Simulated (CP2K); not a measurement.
System: PbO₂, space group Fm-3m (No. 225).

Starting cell:
```cif
data_structure
_symmetry_space_group_name_H-M 'P 1'
_symmetry_Int_Tables_number 1
_cell_length_a 3.8212
_cell_length_b 3.8212
_cell_length_c 3.8212
_cell_angle_alpha 60.000
_cell_angle_beta 60.000
_cell_angle_gamma 60.000
_cell_volume 39.45
loop_
_atom_site_label
_atom_site_type_symbol
_atom_site_fract_x
_atom_site_fract_y
_atom_site_fract_z
_atom_site_occupancy
Pb1 Pb 0.00000 0.00000 0.00000 1
O1 O 0.75000 0.75000 0.75000 1
O2 O 0.25000 0.25000 0.25000 1
```

Method: DFT in Gaussian orbitals with a plane-wave density, no spin polarisation; energies at scaled volumes of the given cell, shape and fractions fixed, counted from the fit's minimum, third-order Birch-Murnaghan fit (CP2K 2026.2). Level: PBEsol.

```csv
setting,value
k mesh,9×9×9
occupations,Fermi–Dirac
smearing width,0.05 eV
potentials,GTH PBE with UZH TZVP basis
density cutoff,8163 eV
program settings,"ngrids 4, basis sets Pb TZVP-MOLOPT-PBE-GTH-q4, basis sets O TZVP-MOLOPT-PBE-GTH-q6, cutoff ry 600 Ry, rel cutoff ry 60 Ry"
```

Describe the result: the energy and pressure against volume. The volume takes the values 12.36, 12.62, 12.89, 13.15, 13.41, 13.68, 13.94 Å³/atom.

A third-order Birch–Murnaghan fit gives V0 = 13.30 Å³/atom, B0 = 142 GPa and B′ = 4.5. The energy is 33.42 meV/atom at volume 12.36 Å³/atom and 12.49 meV/atom at 13.94 Å³/atom; the lowest computed point is at volume 13.41 Å³/atom (0.42 meV/atom), in a single well. The pressure falls from 12.17 GPa at volume 12.36 Å³/atom to −5.97 GPa at 13.94 Å³/atom, and changes sign near 13.30 Å³/atom.

| volume (Å³/atom) | energy (meV/atom) | pressure (GPa) |
| --- | --- | --- |
| 12.36 | 33.42 | 12.17 |
| 12.62 | 16.68 | 8.30 |
| 12.89 | 5.98 | 4.80 |
| 13.15 | 0.74 | 1.64 |
| 13.41 | 0.42 | −1.19 |
| 13.68 | 4.50 | −3.72 |
| 13.94 | 12.49 | −5.97 |

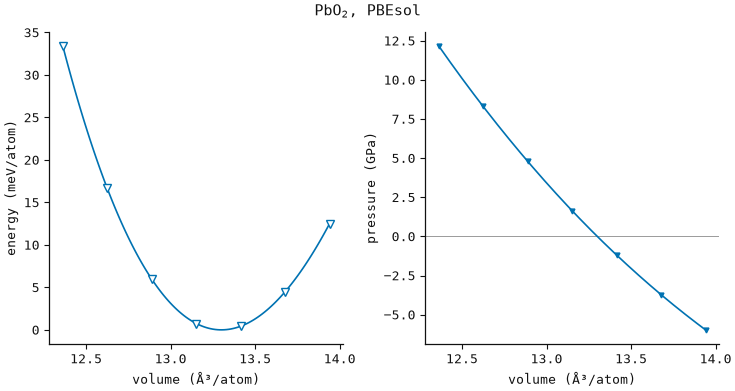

Caveats: spin-orbit coupling left out, heavy elements.

Run time: the PBEsol equation of state behind this (3 atoms in its input) took 3.5 min (wall time) on one thread of Arm Neoverse V1. The host was shared with other jobs, which can slow a run.
